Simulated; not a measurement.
**BSiH4S: geometry relaxation**

The run: geometry relaxation of BSiH4S, multiplicity 2, SMILES [BH]S[SiH3]. Method and program: UKS PBE0-D4/def2-TZVP.

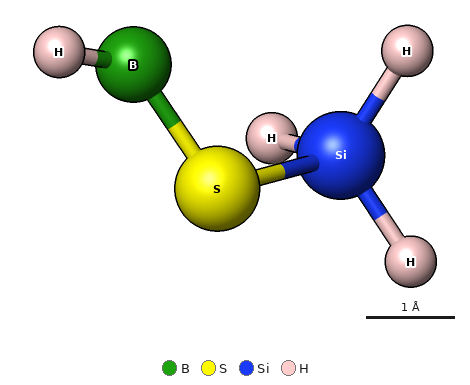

The structure as given in the input (ball-and-stick view, seen at a tilt). Bond lengths as drawn: B–H 1.16 Å, B–S 1.72 Å, H–Si 1.45 to 1.46 Å and S–Si 2.19 Å.

### Input
```yaml
crystal:
  periodic: [false, false, false]
  atoms:
    - {symbol: B, position_ang: [-1.775190, -0.802610, -0.286860]}
    - {symbol: S, position_ang: [-0.238870, -1.148700, 0.397470]}
    - {symbol: Si, position_ang: [0.999970, 0.634450, 0.084200]}
    - {symbol: H, position_ang: [-2.676500, -1.532490, -0.292580]}
    - {symbol: H, position_ang: [1.136620, 0.816900, -1.354510]}
    - {symbol: H, position_ang: [0.311050, 1.755960, 0.708250]}
    - {symbol: H, position_ang: [2.242920, 0.276490, 0.744040]}
basis:
  gaussian: {orbitals: def2-TZVP}
magnetization: {spin_polarized: true, initial_magnetization: 1}
hamiltonian: {xc: pbe0, dispersion: d4}
relax: {f_tol: 0.005, max_steps: 200}
```

Launch command:
```bash
dft run in.yaml --threads 2 --pin off --events-out ev --progress --plain --max-ram 4352MiB
```

### Log
```
Functional definition: PBE0
  name "PBE0"
  cite "Adamo & Barone, J. Chem. Phys. 110, 6158 (1999) doi:10.1063/1.478522"
  cite "Perdew, Burke & Ernzerhof, Phys. Rev. Lett. 77, 3865 (1996) doi:10.1103/PhysRevLett.77.3865"
  parent pbe
  parameter a = 0.25
  parameter kappa = 0.804
  parameter beta = 0.06672455060314922
  exchange = (1 - a)*pbe_x(kappa = kappa, mu = beta*pi^2/3) + a*exact_x
  correlation = pbe_c(beta = beta)
884 factors; their error is unknown
mean field evaluation 1: about -19444.4963 eV, gradient 1.4e1 eV
mean field evaluation 2: about -19444.5302 eV, gradient 1.4e1 eV
mean field evaluation 4: about -19445.7577 eV, gradient 1.1e0 eV
mean field evaluation 8: about -19445.7659 eV, gradient 4.2e-2 eV
mean field evaluation 16: about -19445.8213 eV, gradient 1.6e-4 eV
mean field -19445.82128277 eV, -714.6207512907 hartree, gradient 1.1e-5 eV, S^2 0.754960; 0 other end points of the search recorded, 0 dependent functions left out
the calculation of the forces begins
reference -19445.82131615 eV, -714.6207525173 hartree; 20, 19 occupied and 109, 110 virtual orbitals, 884 factors
relax step   1: F+E_penalty+E_count = -19445.94808659 eV  Δ(F+E_penalty+E_count) = +0.000e0 eV  max|allowed force component| = 9.569e-1 eV/Å  Δτ_max = 0.0000 Å  (32 SCF iters, accepted)
these checks for a lower state are left out or cut short: starts, cluster_reference, orbital_swaps, neighbouring_geometries, increment
884 factors; their error is unknown
mean field -19445.90011121 eV, -714.6236481823 hartree, gradient 2.2e-5 eV, S^2 0.754673; 0 other end points of the search recorded, 0 dependent functions left out
the calculation of the forces begins
reference -19445.90014430 eV, -714.6236493986 hartree; 20, 19 occupied and 109, 110 virtual orbitals, 884 factors
relax step   2: F+E_penalty+E_count = -19446.02794898 eV  Δ(F+E_penalty+E_count) = -7.986e-2 eV  max|allowed force component| = 4.711e-1 eV/Å  Δτ_max = 0.1164 Å  (33 SCF iters, accepted)
these checks for a lower state are left out or cut short: starts, cluster_reference, orbital_swaps, neighbouring_geometries, increment
884 factors; their error is unknown
mean field evaluation 32: about -19445.9173 eV, gradient 1.3e-5 eV
mean field -19445.91727361 eV, -714.6242788890 hartree, gradient 1.3e-5 eV, S^2 0.754661; 0 other end points of the search recorded, 0 dependent functions left out
the calculation of the forces begins
reference -19445.91730673 eV, -714.6242801062 hartree; 20, 19 occupied and 109, 110 virtual orbitals, 884 factors
relax step   3: F+E_penalty+E_count = -19446.04558783 eV  Δ(F+E_penalty+E_count) = -1.764e-2 eV  max|allowed force component| = 8.948e-2 eV/Å  Δτ_max = 0.0536 Å  (36 SCF iters, accepted)
these checks for a lower state are left out or cut short: starts, cluster_reference, orbital_swaps, neighbouring_geometries, increment
884 factors; their error is unknown
mean field -19445.91943579 eV, -714.6243583477 hartree, gradient 2.5e-5 eV, S^2 0.754641; 0 other end points of the search recorded, 0 dependent functions left out
the calculation of the forces begins
reference -19445.91946887 eV, -714.6243595635 hartree; 20, 19 occupied and 109, 110 virtual orbitals, 884 factors
relax step   4: F+E_penalty+E_count = -19446.04814658 eV  Δ(F+E_penalty+E_count) = -2.559e-3 eV  max|allowed force component| = 9.019e-2 eV/Å  Δτ_max = 0.0324 Å  (34 SCF iters, accepted)
these checks for a lower state are left out or cut short: starts, cluster_reference, orbital_swaps, neighbouring_geometries, increment
884 factors; their error is unknown
mean field -19445.92075718 eV, -714.6244069077 hartree, gradient 2.5e-5 eV, S^2 0.754653; 0 other end points of the search recorded, 0 dependent functions left out
the calculation of the forces begins
reference -19445.92079031 eV, -714.6244081253 hartree; 20, 19 occupied and 109, 110 virtual orbitals, 884 factors
relax step   5: F+E_penalty+E_count = -19446.04968877 eV  Δ(F+E_penalty+E_count) = -1.542e-3 eV  max|allowed force component| = 5.705e-2 eV/Å  Δτ_max = 0.0345 Å  (35 SCF iters, accepted)
these checks for a lower state are left out or cut short: starts, cluster_reference, orbital_swaps, neighbouring_geometries, increment
884 factors; their error is unknown
mean field -19445.92090945 eV, -714.6244125038 hartree, gradient 2.3e-5 eV, S^2 0.754647; 0 other end points of the search recorded, 0 dependent functions left out
the calculation of the forces begins
reference -19445.92094255 eV, -714.6244137202 hartree; 20, 19 occupied and 109, 110 virtual orbitals, 884 factors
relax step   6: F+E_penalty+E_count = -19446.04994860 eV  Δ(F+E_penalty+E_count) = -2.598e-4 eV  max|allowed force component| = 9.688e-3 eV/Å  Δτ_max = 0.0127 Å  (35 SCF iters, accepted)
these checks for a lower state are left out or cut short: starts, cluster_reference, orbital_swaps, neighbouring_geometries, increment
884 factors; their error is unknown
mean field -19445.92091553 eV, -714.6244127270 hartree, gradient 1.1e-5 eV, S^2 0.754646; 0 other end points of the search recorded, 0 dependent functions left out
the calculation of the forces begins
reference -19445.92094863 eV, -714.6244139434 hartree; 20, 19 occupied and 109, 110 virtual orbitals, 884 factors
relax step   7: F+E_penalty+E_count = -19446.04996176 eV  Δ(F+E_penalty+E_count) = -1.316e-5 eV  max|allowed force component| = 2.819e-3 eV/Å  Δτ_max = 0.0034 Å  (29 SCF iters, accepted)
884 factors; their error is unknown
mean field evaluation 64: about -19444.8913 eV, gradient 1.2e1 eV
```

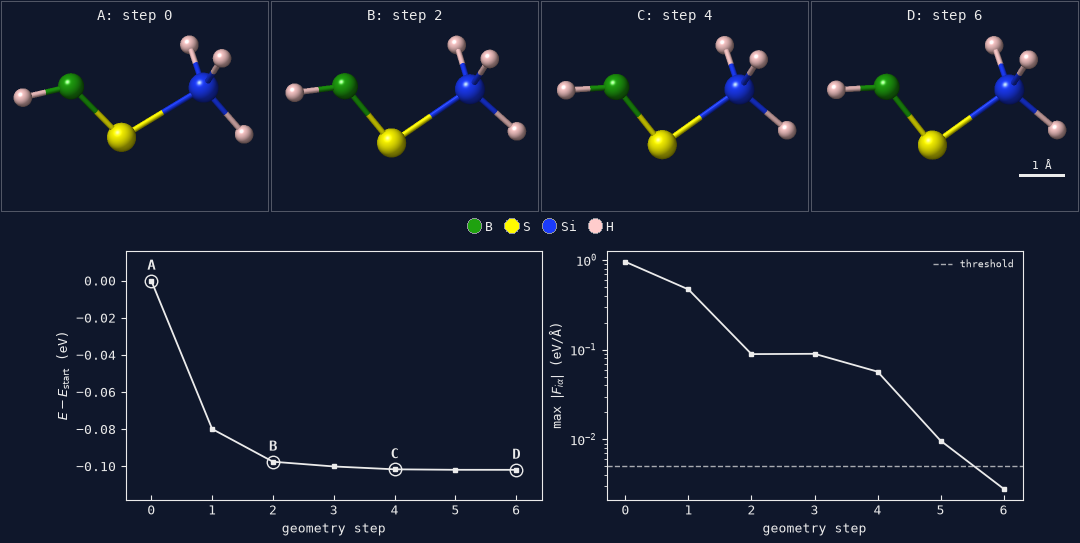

Frames of the relaxation (ball-and-stick view, seen at a tilt) above the curves, on which the letters mark them (the first geometry is step 0 here and step 1 in the log).

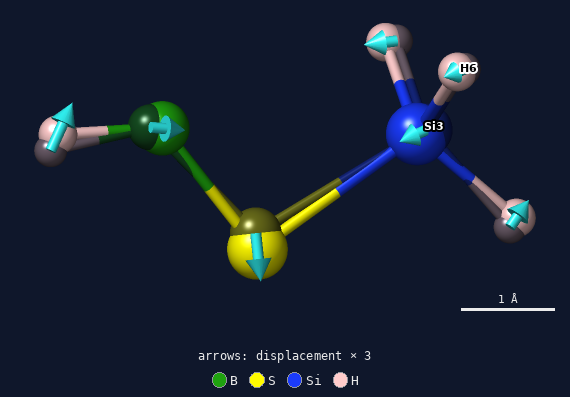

Start (faint) and end (solid) with the displacements as teal arrows, magnified 3 times (ball-and-stick view, seen at a tilt). The two geometries are laid on each other by the best rigid fit. H4 moves most after the best rigid fit: 0.19 Å. By element the largest moves are H 0.19 Å, S 0.18 Å, B 0.14 Å, Si 0.11 Å. Among the contacts that change: Si3–H7 1.452 → 1.486 Å, B1–H4 1.160 → 1.190 Å, B1–S2 1.717 → 1.746 Å, S2–Si3 2.194 → 2.166 Å. Among the angles that change: B1–S2–Si3 106.5° → 95.5°, S2–Si3–H7 102.6° → 106.6°, H5–Si3–H7 113.5° → 110.0°. Over 6 geometry steps the energy falls by 0.102 eV. The largest force component goes from 0.96 to 0.0028 eV/Å. (Atoms are counted from 1 in the order of the input.)

```
mean field -19445.92091553 eV, -714.6244127270 hartree, gradient 1.0e-5 eV, S^2 0.754646; 1 other end points of the search recorded, 0 dependent functions left out
the calculation of the forces begins
reference -19445.92094863 eV, -714.6244139434 hartree; 20, 19 occupied and 109, 110 virtual orbitals, 884 factors
Total energy: -19446.04999486 eV, -714.6291563051 hartree
Atom 0 at    -1.645457    -0.754246    -0.278413 Å, force    -0.002819    -0.000253    -0.001101 eV/Å
Atom 1 at    -0.172970    -1.265496     0.508911 Å, force     0.002274    -0.001251     0.001778 eV/Å
Atom 2 at     0.926103     0.554844     0.097423 Å, force     0.001516     0.000310     0.000579 eV/Å
Atom 3 at    -2.662115    -1.363595    -0.384913 Å, force     0.000065     0.000515    -0.000488 eV/Å
Atom 4 at     1.037847     0.746594    -1.366177 Å, force    -0.000066     0.000113    -0.000424 eV/Å
Atom 5 at     0.239458     1.702692     0.731656 Å, force     0.000137     0.000584     0.000307 eV/Å
Atom 6 at     2.277133     0.379207     0.691524 Å, force    -0.001106    -0.000017    -0.000650 eV/Å
Dipole moment:     0.143808     0.082689     0.016747 e Å
```

### Trajectory as extended XYZ (Å, eV, eV/Å), 7 frames, from step=1 to step=7
```
7
Properties=species:S:1:pos:R:3:forces:R:3 step=1 energy=-19445.94809
B    -1.7752   -0.8026   -0.2869    0.1703   0.7420  -0.2502
S    -0.2389   -1.1487    0.3975    0.7621  -0.1713   0.3447
Si    1.0000    0.6344    0.0842   -0.9569  -0.7115  -0.0459
H    -2.6765   -1.5325   -0.2926   -0.6593  -0.4602  -0.0404
H     1.1366    0.8169   -1.3545    0.1877   0.1520  -0.4261
H     0.3110    1.7560    0.7083   -0.0666   0.4350   0.2036
H     2.2429    0.2765    0.7440    0.5629   0.0138   0.2143
7
Properties=species:S:1:pos:R:3:forces:R:3 step=2 energy=-19446.02795
B    -1.7117   -0.7732   -0.2734   -0.1701   0.0785  -0.1046
S    -0.2114   -1.2481    0.4514    0.4711   0.2333   0.0678
Si    0.9323    0.5779    0.0835   -0.0493  -0.2191   0.0812
H    -2.6752   -1.4604   -0.3263   -0.1882  -0.0090  -0.0572
H     1.1260    0.8209   -1.3593   -0.0632  -0.0842  -0.1210
H     0.2986    1.7573    0.7037   -0.1399   0.0026   0.0785
H     2.2414    0.3257    0.7205    0.1395  -0.0020   0.0552
7
Properties=species:S:1:pos:R:3:forces:R:3 step=3 energy=-19446.04559
B    -1.6933   -0.7593   -0.2820   -0.0692  -0.0728   0.0142
S    -0.1897   -1.2457    0.4611    0.0537   0.0005   0.0253
Si    0.9386    0.5663    0.0922    0.0477   0.0662  -0.0224
H    -2.6835   -1.4249   -0.3414    0.0539   0.0895  -0.0281
H     1.0942    0.7791   -1.3690   -0.0250  -0.0229   0.0672
H     0.2589    1.7261    0.7216    0.0155  -0.0661  -0.0244
H     2.2749    0.3583    0.7174   -0.0766   0.0056  -0.0317
7
Properties=species:S:1:pos:R:3:forces:R:3 step=4 energy=-19446.04815
B    -1.6741   -0.7489   -0.2731   -0.0197  -0.0902   0.0171
S    -0.1767   -1.2558    0.4738   -0.0240  -0.0056  -0.0046
Si    0.9337    0.5614    0.0920    0.0215   0.0437  -0.0034
H    -2.6719   -1.3985   -0.3562    0.0372   0.0730  -0.0113
H     1.0749    0.7658   -1.3701   -0.0065  -0.0088   0.0420
H     0.2423    1.7119    0.7215    0.0208  -0.0316  -0.0158
H     2.2716    0.3641    0.7122   -0.0293   0.0195  -0.0241
7
Properties=species:S:1:pos:R:3:forces:R:3 step=5 energy=-19446.04969
B    -1.6539   -0.7574   -0.2740   -0.0233   0.0407  -0.0290
S    -0.1723   -1.2628    0.4952    0.0234  -0.0571   0.0359
Si    0.9288    0.5564    0.0956    0.0057   0.0348  -0.0136
H    -2.6683   -1.3702   -0.3757   -0.0065  -0.0118   0.0025
H     1.0516    0.7533   -1.3667   -0.0016  -0.0035   0.0026
H     0.2391    1.7043    0.7267    0.0012  -0.0031   0.0020
H     2.2749    0.3764    0.6989    0.0012  -0.0001  -0.0003
7
Properties=species:S:1:pos:R:3:forces:R:3 step=6 energy=-19446.04995
B    -1.6464   -0.7534   -0.2774   -0.0094  -0.0055  -0.0016
S    -0.1724   -1.2666    0.5057    0.0071   0.0032   0.0021
Si    0.9264    0.5549    0.0969    0.0059  -0.0097   0.0068
H    -2.6631   -1.3635   -0.3826    0.0049   0.0052  -0.0010
H     1.0406    0.7469   -1.3662   -0.0004   0.0018  -0.0053
H     0.2378    1.7015    0.7305   -0.0019   0.0052   0.0017
H     2.2769    0.3802    0.6932   -0.0061  -0.0001  -0.0028
7
Properties=species:S:1:pos:R:3:forces:R:3 step=7 energy=-19446.04996
B    -1.6455   -0.7542   -0.2784   -0.0028  -0.0003  -0.0011
S    -0.1730   -1.2655    0.5089    0.0023  -0.0013   0.0018
Si    0.9261    0.5548    0.0974    0.0015   0.0003   0.0006
H    -2.6621   -1.3636   -0.3849    0.0001   0.0005  -0.0005
H     1.0378    0.7466   -1.3662   -0.0001   0.0001  -0.0004
H     0.2395    1.7027    0.7317    0.0001   0.0006   0.0003
H     2.2771    0.3792    0.6915   -0.0011   0.0000  -0.0006
```

### Results in brief

| quantity | value |
| --- | --- |
| outcome | converged |
| total energy | −19446.0500 eV |
| mean-field energy | −19445.9209 eV |
| dispersion energy | −0.1290 eV |
| ⟨S²⟩ | 0.755 |
| SCF solution under orbital rotations | stable |
| largest force (length of the vector) at the end | 0.003 eV/Å |
| dipole moment | 0.80 D |
| hardware | 2 threads of Arm Neoverse N1, 45 GiB of memory available, shared host |
| wall time | 46 s (CPU time 88 s) |
| peak memory | 0.28 GiB |
